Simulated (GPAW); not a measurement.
# Near-edge structure at the Mg K edge of Mg2Ge (Fm-3m), part 3 of 3

Aim: the near-edge shape at the Mg K edge of Mg2Ge (Fm-3m), and what the core hole does to it.

GPAW 26.7.0; X-ray absorption from dipole matrix elements to empty bands, plane-wave PAW revPBE.

So far. Step 5 (Spectrum with XCH, Mg atom 2): The total-energy difference is 1315.28 eV. One term is added: -12.99 eV, since the hole is spin-paired here and a spin-polarised one costs that much less in the free atom (computed apart). The photon energy is then 1302.29 eV. The tabulated edge of the element is 1303 eV. The functional leaves an error of a few eV in such absolute values. Step 6 (Spectrum with HCH, Mg atom 2): Against the first run the r.m.s. difference is 25 %. A shift of +0.6 eV leaves 14 %.

The database entry behind the starting cell differs from later determinations by our own check (0.1 to 0.3 % short, probably kX units), so it need not match the best structure at ambient conditions.

## (8) Spectrum with XCH, Mg atom 2

A smaller cell brings the holes closer; here they are 4.5 Å apart.

Changed against the first core-hole run: supercell atoms from 18 to 9; the field's mesh follows (3×3×3 to 4×4×4).

xas.py reads:

```python
import numpy as np
from ase import Atoms
from ase.parallel import parprint, paropen
from gpaw import GPAW, PW, FermiDirac, Mixer, MixerDif, setup_paths
from gpaw.test import gen
setup_paths.insert(0, '.')
gen('Mg', name='fch1s', xcname='revPBE', corehole=(1, 0, 1), write_xml=True)
from gpaw.mpi import world
world.barrier()

atoms = Atoms('Ge3Mg6',
    cell=[[0, -3.189, -3.189],
     [0, -3.189, 3.189],
     [-9.567, 0, 3.189]],
    scaled_positions=[[0, 0, 0],
     [0.66666667, 0.33333333, 0.33333333],
     [0.33333333, 0.66666667, 0.66666667],
     [0.25, 0.25, 0.5],
     [0.91666667, 0.58333333, 0.83333333],
     [0.58333333, 0.91666667, 0.16666667],
     [0.41666667, 0.08333333, 0.83333333],
     [0.08333333, 0.41666667, 0.16666667],
     [0.75, 0.75, 0.5]],
    pbc=True)
atoms.calc = calc = GPAW(legacy_gpaw=True, mode=PW(430), xc='revPBE', setups={3: 'fch1s'},
    kpts={'size': (4, 4, 4), 'gamma': True}, occupations=FermiDirac(0.1),
    charge=-1, mixer=Mixer(0.1, 5, 50), maxiter=150,
    convergence={'density': 0.0001}, txt='scf.txt')
energy = atoms.get_potential_energy() + calc.get_reference_energy()
ef = calc.get_fermi_level()
out = dict(energy=energy, fermi=ef, forces=atoms.get_forces().tolist())
parprint(f'all-electron energy {energy:.4f} eV, Fermi level {ef:.4f} eV')
ev = np.array([[calc.get_eigenvalues(k, s) for k in range(len(calc.get_ibz_k_points()))] for s in range(calc.get_number_of_spins())])
out['homo'], out['lumo'], out['counts'] = ev[ev < ef].max(), ev[ev > ef].min(), sorted(set((ev < ef).sum((0, 2)).tolist()))
out['filled'] = (ev[:, 0] < ef).sum(1).tolist()

from ase.units import Ha
from gpaw.xas import dipole_matrix_elements
nb = int(calc.get_number_of_electrons() / 2) + 119
top, nb = nb, nb + 8 + nb // 12
nscf = calc.fixed_density(kpts={'size': (5, 5, 5), 'gamma': True}, nbands=nb,
    convergence={'bands': top, 'eigenstates': 1e-5}, maxiter=60, txt='nscf.txt')
cell = atoms.cell.array
ops = [cell.T @ U.T @ np.linalg.inv(cell.T) for U in nscf.wfs.kd.symmetry.op_scc]
E = np.arange(-6, 34, 0.1)
fwhm = np.interp(E, [4, 25], [0.9, 3.5])
Y, X, zero, highest = 0, 0, 1e9, 1e9
for spin in range(nscf.get_number_of_spins()):
    wfs = nscf.wfs
    A = dipole_matrix_elements(wfs.setups[3])
    eps = np.zeros((wfs.kd.nibzkpts, nb))
    d = np.zeros((3, A.shape[1], wfs.kd.nibzkpts, nb), complex)
    for kpt in wfs.kpt_u:
        if kpt.s == spin and 3 in kpt.P_ani:
            eps[kpt.k] = kpt.eps_n * Ha
            d[:, :, kpt.k] = (kpt.weight * wfs.nspins / 2) ** 0.5 * np.inner(A, kpt.P_ani[3])
    world.sum(eps)
    world.sum(d)
    T = np.einsum('amkn,bmkn->abkn', d, d.conj()).real
    T = sum(np.einsum('ai,ijkn,bj->abkn', R, T, R) for R in ops) / len(ops)
    empty = eps > ef
    zero, highest = min(zero, eps[empty].min()), min(highest, eps[:, top - 1].min())
    lines = [(eps, T, empty)] if spin == 0 else lines + [(eps, T, empty)]
for eps, T, empty in lines:
    f = np.einsum('aakn->akn', T).reshape(3, -1)
    x = eps.ravel() - zero
    w = np.interp(x, E, fwhm) / 2.35482
    g = np.exp(-0.5 * ((E[:, None] - x) / w) ** 2) / (w * (2 * np.pi) ** 0.5)
    Y = Y + (f * empty.ravel()) @ g.T
    X = X + (f * ~empty.ravel()) @ g.T
out.update(E=E.round(2).tolist(), xas=Y.tolist(), xes=X.tolist(), zero=zero, valid=highest - zero, nk=len(eps), nb=nb)
for i in range(0, len(E), 10):
    parprint(f'{E[i]:7.2f}', *(f'{v:10.3e}' for v in Y[:, i]))
import json
with paropen('out.json', 'w') as f:
    json.dump(out, f)
```

Launch:

```sh
OMP_NUM_THREADS=1 mpirun -n 4 gpaw python xas.py
```

Numbers of over 12 decimals in the logs are rounded to 6 here.

The log of the run:

```text
Input parameters:
  charge: -1
  convergence: {density: 0.0001}
  kpts: {gamma: True,
         size: (4, 4, 4)}
  maxiter: 150
  mixer: {backend: pulay,
          beta: 0.1,
          method: separate,
          nmaxold: 5,
          weight: 50}
  mode: {ecut: 430.0,
         name: pw}
  occupations: {fixmagmom: False,
                name: fermi-dirac,
                width: 0.1}
  setups: {3: fch1s}
  xc: revPBE

[...]
warnings.warn('Using symmetrized grid: ({},{},{}).\n'.format(*N_c))
<dir> UserWarning: Using symmetrized grid: (49,49,49).

  warnings.warn('Using symmetrized grid: ({},{},{}).\n'.format(*N_c))
<dir> UserWarning: Using symmetrized grid: (49,49,49).

  warnings.warn('Using symmetrized grid: ({},{},{}).\n'.format(*N_c))
all-electron energy -202725.2556 eV, Fermi level 5.1692 eV
[...]
32.00  6.560e-06  6.286e-06  6.286e-06
  33.00  6.467e-06  6.347e-06  6.347e-06
[key lines of the parts left out:]
Converged after 15 iterations.
Dipole moment: (-0.000000, 0.152546, 0.000000) |e|*Ang
Free energy:    -30.930525
Fermi level: 5.16917
```

Run time: 3.7 min. Hardware: 4 MPI ranks of Arm Neoverse V2, shared host; peak memory 0.52 GiB; 15 min of CPU time.

| E (eV) | first run | this run |
| --- | --- | --- |
| -2.0 | 0.00 | 0.00 |
| -1.0 | 0.00 | 0.00 |
| 0.0 | 0.33 | 0.27 |
| 1.0 | 1.10 | 0.89 |
| 2.0 | 1.74 | 1.99 |
| 3.0 | 1.01 | 0.93 |
| 4.0 | 1.01 | 0.83 |
| 5.0 | 1.00 | 1.21 |
| 6.0 | 1.07 | 1.11 |
| 7.0 | 0.94 | 0.93 |
| 8.0 | 0.98 | 0.95 |
| 9.0 | 1.64 | 1.77 |
| 10.0 | 1.36 | 1.45 |
| 11.0 | 1.17 | 1.04 |
| 12.0 | 1.07 | 0.93 |
| 13.0 | 0.92 | 0.95 |
| 14.0 | 0.81 | 0.94 |
| 15.0 | 0.77 | 0.82 |
| 16.0 | 0.72 | 0.71 |
| 17.0 | 0.70 | 0.68 |
| 18.0 | 0.69 | 0.68 |
| 19.0 | 0.64 | 0.66 |
| 20.0 | 0.56 | 0.60 |
| 21.0 | 0.54 | 0.56 |
| 22.0 | 0.59 | 0.59 |
| 23.0 | 0.69 | 0.68 |
| 24.0 | 0.72 | 0.72 |
| 25.0 | 0.65 | 0.67 |
| 26.0 | 0.56 | 0.58 |
| 27.0 | 0.52 | 0.54 |
| 28.0 | 0.56 | 0.57 |
| 29.0 | 0.63 | 0.63 |

Against the first run the r.m.s. difference is 11 %. The highest intensity below 16 eV goes from 1.8 eV (1.77) to 2.0 eV (1.99).

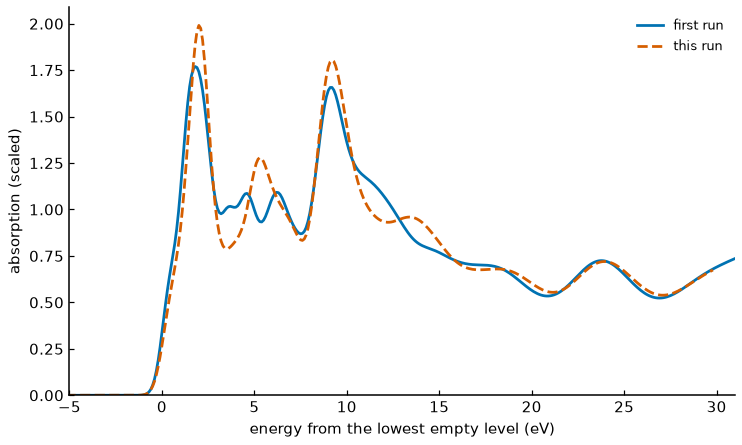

The effect of the change (supercell atoms from 18 to 9).

The photon energy of the zero moves by -0.08 eV.

## (9) With and without the hole

Both curves are counted from their own zero, so only the shift of weight within the empty states shows.

| E (eV) | no hole | XCH |
| --- | --- | --- |
| -2.0 | 0.00 | 0.00 |
| -1.0 | 0.00 | 0.00 |
| 0.0 | 0.05 | 0.33 |
| 1.0 | 0.24 | 1.10 |
| 2.0 | 0.64 | 1.74 |
| 3.0 | 1.20 | 1.01 |
| 4.0 | 0.71 | 1.01 |
| 5.0 | 0.83 | 1.00 |
| 6.0 | 0.97 | 1.07 |
| 7.0 | 0.66 | 0.94 |
| 8.0 | 0.82 | 0.98 |
| 9.0 | 1.00 | 1.64 |
| 10.0 | 1.28 | 1.36 |
| 11.0 | 1.12 | 1.17 |
| 12.0 | 1.69 | 1.07 |
| 13.0 | 1.65 | 0.92 |
| 14.0 | 1.09 | 0.81 |
| 15.0 | 1.10 | 0.77 |
| 16.0 | 1.29 | 0.72 |
| 17.0 | 1.19 | 0.70 |
| 18.0 | 0.97 | 0.69 |
| 19.0 | 0.94 | 0.64 |
| 20.0 | 0.96 | 0.56 |
| 21.0 | 0.88 | 0.54 |
| 22.0 | 0.78 | 0.59 |
| 23.0 | 0.78 | 0.69 |
| 24.0 | 0.90 | 0.72 |
| 25.0 | 0.98 | 0.65 |
| 26.0 | 0.93 | 0.56 |
| 27.0 | 0.82 | 0.52 |
| 28.0 | 0.74 | 0.56 |
| 29.0 | 0.75 | 0.63 |
| 30.0 | 0.83 | 0.69 |

With each curve scaled to its own mean, the area from −2 to 6 eV with the hole is 6.8 against 4.2, and the centre of weight from −1 to 20 eV moves by -2.1 eV: the hole pulls the absorber's empty states down.

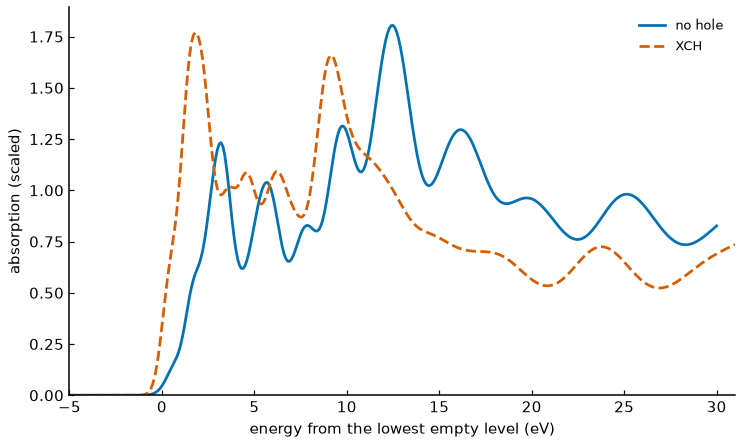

The Mg K edge with and without the core hole, each from its own zero; the highest intensity below 16 eV lies at 1.8 eV with the hole.

## (10) Summary of results

| Quantity | Value |
| --- | --- |
| absorber and edge | Mg K, atom 2 of the ground-state input (counted from 1) |
| surroundings | 4 Ge at 2.76 Å and 6 Mg at 3.19 Å (10-fold, site symmetry -43m) |
| highest intensity below 16 eV | 1.8 eV above the zero, height 1.77 |
| photon energy of the zero, with the added terms | 1302.3 eV (raw 1315.3 eV; uncertain by a few eV) |

In words: The Mg K edge of atom 2, with 4 Ge at 2.76 Å and 6 Mg at 3.19 Å (10-fold, site symmetry -43m), has its highest intensity of the first 16 eV at 1.8 eV above the zero, near 1304 eV in photon energy (uncertain by a few eV), 1.8 times the mean level of the first 20 eV (Gaussian full width 0.9 eV up to 4 eV, rising linearly to 3.5 eV at 25 eV). With each curve scaled to its own mean, the area from −2 to 6 eV with the hole is 6.8 against 4.2, and the centre of weight from −1 to 20 eV moves by -2.1 eV: the hole pulls the absorber's empty states down. Changing the core hole from full to half alters the shape by 25 % r.m.s., a modest effect on the whole, though the highest intensity moves to 9.9 eV. Changing the supercell atoms from 18 to 9 alters the shape by 11 % r.m.s., a modest effect on the whole. The gap reads 0.14 to 0.37 eV on different meshes, so it is partly a figure of the sampling, and the zero with it. The mesh is coarse (0.32 Å⁻¹ between points), so small maxima may be mesh ripples. The structure is a published determination, not relaxed.

[Banner, clock and machine lines of the logs are left out without a mark of their own.]

[Logs are printed without paths, hosts, clocks, repeated set-up lines and the standing remarks that a program may print on its own settings, such as how far it seeks lower states.]

[Hosts, paths, dates, database ids (printed as entryN), source tags and the programs' standing remarks are cut or masked in the printed files.]

[Lists of maxima count a maximum above −3 eV only where it reaches 4 % of the highest in the window and stands out from its surroundings by 2 % of it (1.5 % where it reaches 55 %); shoulders and weaker maxima are passed over, and of the rest the first, up to two pre-edge ones and the few strongest are named.]
